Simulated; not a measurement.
# Run report: C$_{12}$HCl, single-point calculation

- system: C$_{12}$HCl (slab, 14 atoms in the cell)
- method: DFT PBE, scalar-relativistic, plane waves, PAW, PAW set soft_1, no spin polarisation

The structure derives from a Materials Project entry. Figures and captions count atoms from 1; the log counts them from 0 in places.

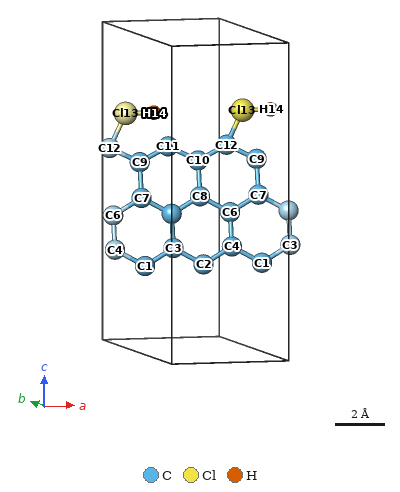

The structure (ball-and-stick view of the cell of the calculation, with the vacuum cut short, seen slightly off an axis; neighbours outside the cell are drawn fainter; atoms are numbered from 1 in the order of the input). An atom can appear more than once, as a periodic image. Near neighbours in the periodic cell (some may lie outside the picture): C has 2 C at 1.38 to 1.42 Å; C has 3 C at 1.38 to 1.49 Å; C has 2 C at 1.38 Å and 1 Cl at 1.58 Å; Cl has 1 C at 1.58 Å and 1 H at 1.19 Å; H has 1 Cl at 1.19 Å.

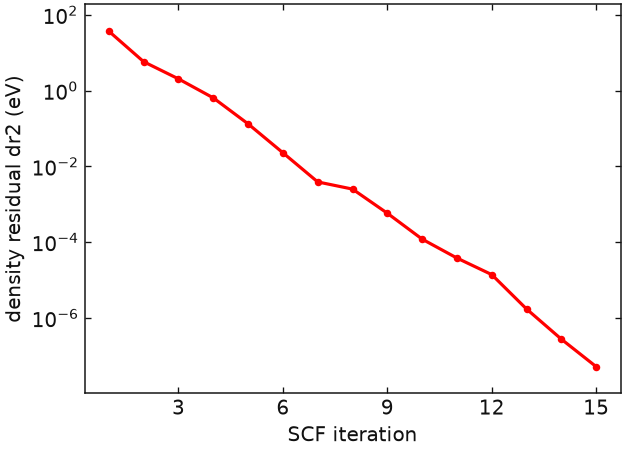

Convergence of the self-consistent field: density residual dr2 against the SCF iteration. The residual falls at every step.

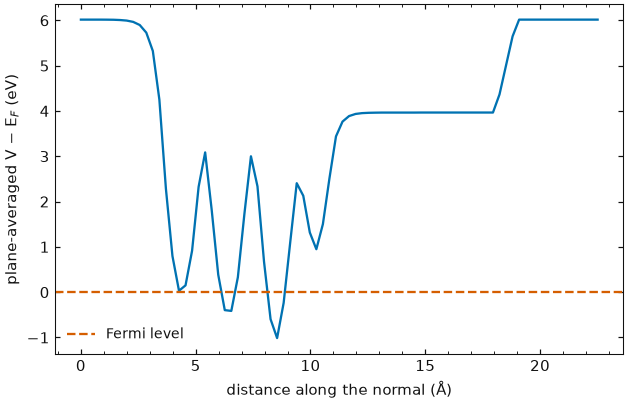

Plane average of the electrostatic potential energy of an electron across the cell, from the Fermi level. The vacuum level lies 3.96 eV above the Fermi level on the upper side and 6.02 eV on the lower.

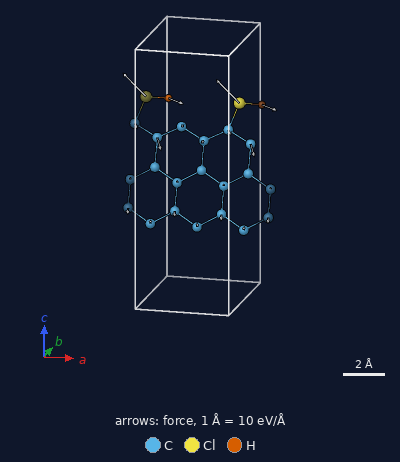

Forces on the atoms as white arrows (ball-and-stick view of the cell of the calculation, with the vacuum cut short, seen slightly off an axis; neighbours outside the cell are drawn fainter); the smallest are left out. The largest act on Cl13 (16.94 eV/Å); H14 (8.61 eV/Å); C9 (7.24 eV/Å). Atoms are counted from 1 in the order of the input and aren't labelled in the picture. The geometry is not a stationary point of this energy.

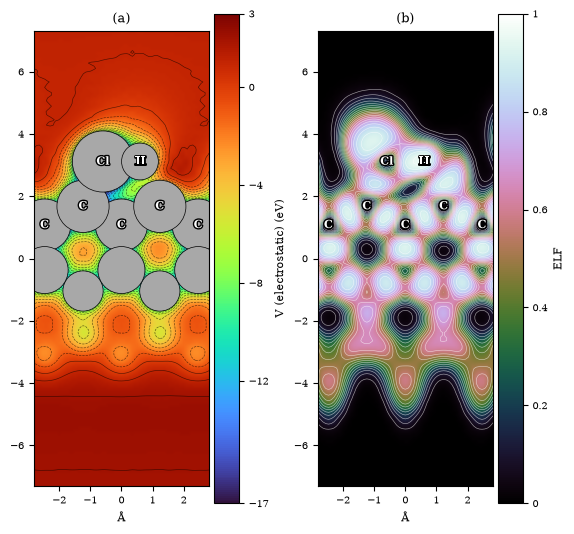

(a) electrostatic potential energy of an electron; (b) electron localisation function on the (010) plane of the calculation cell, a cut from vacuum to vacuum. Grey discs, where drawn, cover atomic cores. The section cuts through C, Cl and H sites. C–C (1.38 Å): the ELF peaks at about 0.90 between the atoms, which marks localised, shared-pair bonding. C–Cl (1.58 Å): the ELF peaks at about 0.90 between the atoms, which marks localised, shared-pair bonding. In a PAW calculation such maps are meaningful between the atoms, not at the nuclei.

The input and output of the run follow.

Input file
```yaml
crystal:
  lattice:
    - [4.9326910638, 0.0, 0.0]
    - [-1.233172766, 8.7858796652, 0.0]
    - [0.0, 0.0, 22.7907133601]
  atoms:
    - { symbol: C, position: [0.0197005045, 0.0788020181, 0.1755100833] }
    - { symbol: C, position: [0.5197005045, 0.0788020181, 0.1755100833] }
    - { symbol: C, position: [0.2746256306, 0.0985025226, 0.2058124649] }
    - { symbol: C, position: [0.7746256306, 0.0985025226, 0.2058124649] }
    - { symbol: C, position: [0.2844758829, 0.1379035317, 0.2664172282] }
    - { symbol: C, position: [0.7844758829, 0.1379035317, 0.2664172282] }
    - { symbol: C, position: [0.0392967129, 0.1571967721, 0.2959398811] }
    - { symbol: C, position: [0.5392967129, 0.1571967721, 0.2959398811] }
    - { symbol: C, position: [0.0496770087, 0.1987214849, 0.3592739166] }
    - { symbol: C, position: [0.5496770087, 0.1987214849, 0.3592739166] }
    - { symbol: C, position: [0.3040736953, 0.2163110607, 0.3857147085] }
    - { symbol: C, position: [0.8040736953, 0.2163110607, 0.3857147085] }
    - { symbol: Cl, position: [-0.0709468034, 0.1987214849, 0.4488983385] }
    - { symbol: H, position: [0.1703008208, 0.1987214849, 0.4488983385] }
basis:
  ecutwfc: 420
kpoints:
  mp_grid: { grid: [6, 3, 1] }
hamiltonian:
  xc: pbe
  pseudopotentials: { kind: paw, paw: { folder: soft_1 } }
scf:
  occupations: { method: gaussian, width: 0.1 }
output:
  forces: true
  eigenvalues: true
  write_density: true
  write_potential: true
  elf: true
  volumetric_format: npy
efield:
  axis: 3
  dipole_correction: true
  ramp_width: 0.04
```

Launch command:
```bash
dft run input.yaml --threads 1 --pin off --max-ram 3072MiB --backend cpu --events-out ev --progress --plain --runs-dir out
```

Log
```
Engine: dft, aarch64-unknown-linux-gnu
Pseudopotentials: kind: paw
Pseudopotential: C, paw, valence charge 4, recommended cutoff 420 eV (normal), [file]
Pseudopotential: Cl, paw, valence charge 7, recommended cutoff 420 eV (normal), [file]
Pseudopotential: H, paw, valence charge 1, recommended cutoff 420 eV (normal), [file]
Functional definition: PBE
  parameter kappa = 0.804
  parameter beta = 0.06672455060314922
  exchange = pbe_x(kappa = kappa, mu = beta*pi^2/3)
  correlation = pbe_c(beta = beta)
Crystal: 14 atoms, lattice volume = 987.705 Å³
Basis set: ecut = 420 eV, 19263 PW (Γ), exchange–correlation on 72×120×320 points (8 copies of the dense FFT grid, shifted against one another)
Bands: 42, of which v1, the nominal top of the filled ones, is band 28 counted from 1 (27 counted from 0)
Symmetry: 1 space group operations
Space group: P1 (ITA 1), of the structure as read, at distance tolerance 1.0e-4 Å
k-points: 10 of 18 (time reversal used)
Non-local potential: C, projectors of the file, l = 0: 2, l = 1: 2, l = 2: 1
Non-local potential: Cl, projectors of the file, l = 0: 2, l = 1: 2, l = 2: 1
Non-local potential: H, projectors of the file, l = 0: 2, l = 1: 1
PAW form: soft (Blöchl's): semilocal exchange-correlation on the pseudo side does not see the compensation charge
PAW one-centre angular grid: C, 110 points (default); XC on 64 Gauss nodes
PAW one-centre angular grid: Cl, 110 points (default); XC on 64 Gauss nodes
PAW one-centre angular grid: H, 110 points (default); XC on 64 Gauss nodes
Initial density: superposition of atomic densities (neutral atoms: chi_scale 0, normalization atom)
Initial wavefunctions: pseudopotential atomic-orbital guess
Functional: x = pbe(κ = 0.804, μ = 0.2195149727645171), c = pbe(β = 0.06672455060314922)
SCF iter   1: F=—  HF=-4101.589444 eV  |F-HF|=—  |Δ(HF+E_count)|=         —  Δρ=4.69e-2  dr2=3.67e1  ethr=3.10e-3  p=0.000 e·Å  D=1.68e-7 V/Å  ΔV_dip=-0.00 eV  dr2_dipole=4.97e0  V_vac-E_F(+/−)=8.50/8.50 eV  ⟨swp⟩=8.6  Hψ=2486  notcnv=0  defer=46
efield: sawtooth ramp at fractional position 0.7922 (placed from the atoms, in the widest stretch of the axis that holds none; the zero of the levels goes with the place), width 0.0400; the density the first Hamiltonian is built on has a dipole p = 0.000 e·Å; the dipole correction subtracts the counter field D = 1.68e-7 V/Å, which shifts the + side's vacuum level by -0.00 eV against the − side's; the planar-averaged density in the ramp window peaks in size at 3.9e-7 e/Å³
preconditioner: auto → LDOS  [metal: Δε(μ)=0.008 eV  Ē_g=13.715 eV  σ=0.100 eV  W_gap=0.04  n_scr=86 (ndim 8)  ℏωp=8.5 eV  f_vac=0.776  D(μ)=11.42/eV (n_scr^D=46)  β→1.0]
SCF iter   2: F=—  HF=-4093.577284 eV  |F-HF|=—  |Δ(HF+E_count)|=    8.01e0  Δρ=1.85e-2  dr2=5.76e0  ethr=3.10e-3  p=0.308 e·Å  D=5.64e-2 V/Å  ΔV_dip=-1.29 eV  dr2_dipole=2.20e-2  V_vac-E_F(+/−)=5.76/7.05 eV  ⟨swp⟩=4.2  Hψ=1086  notcnv=0  defer=77
SCF iter   3: F=—  HF=-4093.006112 eV  |F-HF|=—  |Δ(HF+E_count)|=   5.71e-1  Δρ=9.84e-3  dr2=2.03e0  ethr=3.10e-3  p=0.418 e·Å  D=7.65e-2 V/Å  ΔV_dip=-1.74 eV  dr2_dipole=1.61e-1  V_vac-E_F(+/−)=5.00/6.75 eV  ⟨swp⟩=5.2  Hψ=915  notcnv=0  defer=68
SCF iter   4: F=—  HF=-4092.643290 eV  |F-HF|=—  |Δ(HF+E_count)|=   3.63e-1  Δρ=5.87e-3  dr2=6.40e-1  ethr=3.10e-3  p=0.460 e·Å  D=8.42e-2 V/Å  ΔV_dip=-1.92 eV  dr2_dipole=1.17e-4  V_vac-E_F(+/−)=4.39/6.31 eV  ⟨swp⟩=5.0  Hψ=822  notcnv=0  defer=65
SCF iter   5: F=—  HF=-4092.541583 eV  |F-HF|=—  |Δ(HF+E_count)|=   1.02e-1  Δρ=2.38e-3  dr2=1.32e-1  ethr=1.14e-3  p=0.494 e·Å  D=9.04e-2 V/Å  ΔV_dip=-2.06 eV  dr2_dipole=5.67e-3  V_vac-E_F(+/−)=4.04/6.10 eV  ⟨swp⟩=4.5  Hψ=659  notcnv=0  defer=65
SCF iter   6: F=—  HF=-4092.527551 eV  |F-HF|=—  |Δ(HF+E_count)|=   1.40e-2  Δρ=1.27e-3  dr2=2.28e-2  ethr=2.35e-4  p=0.490 e·Å  D=8.97e-2 V/Å  ΔV_dip=-2.04 eV  dr2_dipole=1.77e-4  V_vac-E_F(+/−)=3.96/6.01 eV  ⟨swp⟩=2.9  Hψ=732  notcnv=0  defer=65
SCF iter   7: F=—  HF=-4092.526901 eV  |F-HF|=—  |Δ(HF+E_count)|=   6.50e-4  Δρ=5.58e-4  dr2=3.88e-3  ethr=4.06e-5  p=0.491 e·Å  D=8.99e-2 V/Å  ΔV_dip=-2.05 eV  dr2_dipole=2.23e-6  V_vac-E_F(+/−)=3.95/6.00 eV  ⟨swp⟩=3.2  Hψ=693  notcnv=0  defer=65
SCF iter   8: F=—  HF=-4092.526850 eV  |F-HF|=—  |Δ(HF+E_count)|=   5.05e-5  Δρ=3.73e-4  dr2=2.51e-3  ethr=6.94e-6  p=0.492 e·Å  D=9.01e-2 V/Å  ΔV_dip=-2.05 eV  dr2_dipole=2.69e-4  V_vac-E_F(+/−)=3.95/6.01 eV  ⟨swp⟩=2.7  Hψ=583  notcnv=0  defer=65
SCF iter   9: F=—  HF=-4092.526821 eV  |F-HF|=—  |Δ(HF+E_count)|=   2.93e-5  Δρ=1.73e-4  dr2=5.79e-4  ethr=4.48e-6  p=0.492 e·Å  D=9.01e-2 V/Å  ΔV_dip=-2.05 eV  dr2_dipole=3.86e-5  V_vac-E_F(+/−)=3.96/6.02 eV  ⟨swp⟩=1.1  Hψ=375  notcnv=0  defer=65
SCF iter  10: F=—  HF=-4092.526822 eV  |F-HF|=—  |Δ(HF+E_count)|=   6.48e-7  Δρ=8.61e-5  dr2=1.20e-4  ethr=1.03e-6  p=0.492 e·Å  D=9.01e-2 V/Å  ΔV_dip=-2.05 eV  dr2_dipole=3.71e-6  V_vac-E_F(+/−)=3.97/6.02 eV  ⟨swp⟩=2.4  Hψ=550  notcnv=0  defer=65
SCF iter  11: F=—  HF=-4092.526832 eV  |F-HF|=—  |Δ(HF+E_count)|=   9.99e-6  Δρ=4.47e-5  dr2=3.80e-5  ethr=2.14e-7  p=0.492 e·Å  D=9.01e-2 V/Å  ΔV_dip=-2.05 eV  dr2_dipole=2.76e-6  V_vac-E_F(+/−)=3.96/6.02 eV  ⟨swp⟩=2.6  Hψ=634  notcnv=0  defer=65
SCF iter  12: F=—  HF=-4092.526868 eV  |F-HF|=—  |Δ(HF+E_count)|=   3.62e-5  Δρ=2.37e-5  dr2=1.39e-5  ethr=6.78e-8  p=0.492 e·Å  D=9.00e-2 V/Å  ΔV_dip=-2.05 eV  dr2_dipole=8.07e-7  V_vac-E_F(+/−)=3.96/6.02 eV  ⟨swp⟩=1.1  Hψ=440  notcnv=0  defer=65
SCF iter  13: F=—  HF=-4092.526868 eV  |F-HF|=—  |Δ(HF+E_count)|=   1.83e-7  Δρ=1.19e-5  dr2=1.72e-6  ethr=2.48e-8  p=0.491 e·Å  D=9.00e-2 V/Å  ΔV_dip=-2.05 eV  dr2_dipole=2.59e-9  V_vac-E_F(+/−)=3.96/6.02 eV  ⟨swp⟩=2.3  Hψ=540  notcnv=0  defer=65
SCF iter  14: F=—  HF=-4092.526869 eV  |F-HF|=—  |Δ(HF+E_count)|=   6.94e-7  Δρ=4.46e-6  dr2=2.75e-7  ethr=3.07e-9  p=0.491 e·Å  D=9.00e-2 V/Å  ΔV_dip=-2.05 eV  dr2_dipole=7.07e-12  V_vac-E_F(+/−)=3.96/6.02 eV  ⟨swp⟩=2.3  Hψ=651  notcnv=0  defer=65
SCF iter  15: F=-4092.526869 eV  HF=-4092.526869 eV  |F-HF|=2.01e-7  |Δ(HF+E_count)|=   4.86e-7  Δρ=1.87e-6  dr2=5.18e-8  ethr=1.79e-10  p=0.491 e·Å  D=9.00e-2 V/Å  ΔV_dip=-2.05 eV  dr2_dipole=4.57e-10  V_vac-E_F(+/−)=3.96/6.02 eV  ⟨swp⟩=36.3  Hψ=5611  notcnv=0
SCF 1 converged in 15 iterations: F = -4092.526869 eV  dr2 = 5.18e-8
  greatest PAW one-centre occupation: 0.905 electrons in one spin orbital (limit 2), on the Cl atom at site 12 (counted from 0), in its partial waves of l = 0
WARN: The output density's exchange-correlation potential varies sharply where the density is thin. Do not read a vacuum level from v_tot or v_xc, or from such a field of the output density. On a cell that repeats whose density bears no net charge and no dipole along the vacuum's axis use v_es (v_loc + v_h of the components); under efield.dipole_correction with no amplitude use v_es + v_field, which holds any external_charges[].barrier, or the levels of the report's work_function block, which leave it out; under a non-zero efield.amplitude the vacuum is tilted and has no level; on a cell that repeats and bears such a dipole with no correction it is tilted too, and efield.dipole_correction with no amplitude gives each side of its ramp a level where efield: is served; in a cell that repeats whose density bears a net charge (total_charge, or a fill off its count) it is curved and has none; of a slab under crystal.periodic whose density bears no net charge use v_es, which has a level on each side, short of where the two are joined; of another it falls or rises all the way out and has none; of a slab beside external_charges read slab_vacuum_level instead, which it has where they leave it neutral. The grid or the basis barely resolves most such structure, and the values can differ between equally converged runs; as a rule a tighter scf.convergence.dr2_threshold does not remove it. Where the density itself ripples (under the LDA too) a higher basis.ecutwfc lessens it. The files hold the spikes' plane waves up to the density's cutoff. Files: v_tot_of_output_density and the like, and their columns of v_z.tsv (output.write_potential); v_xc_of_output_density and the like, and their columns of v_comp_z.tsv (output.write_potential_components). Measured: with its Gaussian average of σ = 0.25 Å subtracted twice, the exchange-correlation potential is over 0.1 eV at 4073 of the grid points where the equally averaged density (valence and model cores) is under 1e-3 e/Å³, and 1.20 eV at the most among them, at an averaged density of 1.1e-5 e/Å³. The input density's (outcome.potential() and, of a run that writes arrays, v_tot and v_xc) is over 0.1 eV, so measured, at 4444 points of its own thin density, 1.13 eV at the most. See output.write_potential in the manual, Limitations
SCF converged after 15 iterations
Free energy (F): -4092.526869 eV
Harris-Foulkes:  -4092.526869 eV  (|F-HF|=2.01e-7)
Internal energy: -4092.474771 eV  (E = F + TS)
E sigma→0 (E₀):  -4092.500820 eV
Entropy (-TS):   -0.052099 eV (-3.721 meV/atom)
Fermi energy:    -3.450137 eV
Dipole field:    D = 0.090028 V/Å  (p = 0.491408 e·Å, saw-weighted, corrected)
Work function:   Φ+ = 3.9648 eV   Φ− = 6.0166 eV
Levels:          The Fermi level and band energies are counted from a zero that moves with the ramp; work functions are not
--- Per-component energies (eV) ---
  E_band       = -669.812108
  E_kinetic    = 1225.763258
  E_local      = -18695.011195  (includes V_loc(G=0)·N_el)
  E_nonlocal   = 318.380211
  E_hartree    = 8697.258549
  E_xc         = -676.545691
  E_vxc        = -817.247835  (∫ρ·V_xc dr)
  E_paw        = -1860.386667  (= ΣΔE_a)
  E_vpaw       = -97.047904  (= ΣTr[D̂ρ^β])
  E_aug_tail   = -0.000695  (compensation charges beyond the density's cutoff)
  E_efield     = 0.022120  (sawtooth field / dipole correction)
  E_vefield    = 0.829879  (∫n·V_field dr)
  E_ewald      = 6898.045338
  E_smearing   = -0.052099  (= −TS)
  E_closure    = 0.000000  (closes the sum)
  Σ components = -4092.526869   (vs F -4092.526869, Δ=0.00e0)
--- Forces (eV/Å), atoms counted from 1 ---
  atom   1  C      0.06116320     0.50315498     2.14032375
  atom   2  C     -0.05902769     0.51758305     2.09667062
  atom   3  C      0.08098687    -0.83788731    -3.26495581
  atom   4  C     -0.01240692    -0.89349307    -3.66564697
  atom   5  C     -0.02591633     0.32674731     1.21381904
  atom   6  C      0.00409219     0.26514381     1.18551745
  atom   7  C      0.08930496     0.54275424     0.83660506
  atom   8  C      0.48578548     0.33855483     0.61464410
  atom   9  C      2.21388385    -0.28823551    -6.88686022
  atom  10  C     -1.63439856    -0.47394143    -1.31743172
  atom  11  C      1.43910167    -0.00991179     1.24352203
  atom  12  C      1.59362499    -0.20123286    -2.99679652
  atom  13  Cl   -12.35468693    -0.40562288    11.58850796
  atom  14  H      8.11848404     0.61644408    -2.78798679
  max |Σ_I F_I| component: 6.80e-5 eV/Å
--- Band table (eV; the first three rows and the last of 10) ---
  k-point 0: bands = ["-25.0876", "-21.9440", "-20.1934", "-18.2002", "-17.9577", "-17.9183", "-17.1056", "-16.3520", "-15.0357", "-14.6022", "-13.8970", "-13.2418", "-11.3132", "-10.9279", "-10.4871", "-10.1089", "-9.6446", "-9.4661", "-8.4044", "-8.0555", "-7.4890", "-6.7294", "-6.1663", "-5.5469", "-5.4769", "-4.1317", "-3.7877", "-3.6454", "-3.2771", "-2.5335", "-1.3094", "-0.6714", "-0.5284", "0.0487", "0.3809", "0.6776", "1.2303", "1.6964", "1.7766", "2.0916", "2.3190", "2.4977"]
  k-point 1: bands = ["-25.0877", "-21.9440", "-20.1934", "-18.2002", "-17.9577", "-17.9183", "-17.1056", "-16.3520", "-15.0357", "-14.6022", "-13.8970", "-13.2418", "-11.3132", "-10.9281", "-10.4871", "-10.1089", "-9.6448", "-9.4661", "-8.4044", "-8.0555", "-7.4890", "-6.7295", "-6.1664", "-5.5469", "-5.4769", "-4.1313", "-3.7877", "-3.6459", "-3.2765", "-2.5335", "-1.3098", "-0.6618", "-0.5017", "0.1834", "0.4441", "0.8920", "1.0059", "1.4831", "1.6222", "1.9642", "2.1759", "2.2282"]
  k-point 2: bands = ["-25.0752", "-21.8322", "-20.1190", "-19.1400", "-18.1219", "-17.7945", "-16.7155", "-15.7722", "-15.4753", "-14.2330", "-13.4275", "-13.0518", "-11.4248", "-10.8525", "-10.5548", "-10.0395", "-9.7262", "-9.5391", "-8.8758", "-8.0165", "-7.4796", "-7.2089", "-6.6271", "-6.0433", "-5.3673", "-4.0879", "-3.7290", "-3.4488", "-3.2941", "-2.6608", "-1.1729", "-0.4783", "0.1094", "0.3848", "0.6458", "0.8465", "1.3939", "1.7895", "1.9397", "2.1417", "2.4880", "2.6387"]
  k-point 9: bands = ["-25.0371", "-21.0238", "-20.8487", "-19.5937", "-19.1763", "-17.5123", "-17.1281", "-15.3871", "-13.5215", "-13.2114", "-12.9853", "-12.2785", "-11.6131", "-11.2343", "-10.5937", "-10.5593", "-10.0264", "-9.7753", "-9.1381", "-8.7643", "-8.5297", "-7.8082", "-7.1838", "-6.5718", "-5.1594", "-4.9253", "-3.8547", "-3.5280", "-3.4840", "-1.0679", "-0.5004", "-0.2867", "1.2003", "1.3285", "1.6755", "1.8878", "2.0986", "2.2665", "2.4832", "2.6898", "2.7697", "2.8411"]
```

Summary

- outcome: converged
- electrons treated: 56
- free energy: −4092.5269 eV
- work function, top face: 3.96 eV
- work function, bottom face: 6.02 eV
- Fermi energy: −3.450 eV
- gap on the k-point mesh: none (metallic)
- work function (upper face): 3.96 eV
- largest force (length of the vector): 16.944 eV/Å
- hardware: 1 thread of Arm Neoverse V1, 24 GiB of memory available, shared host
- wall time: 76 s
- peak memory: 0.89 GiB

Notes

Warnings of the run: the exchange-correlation potential is rough where the density is thin.
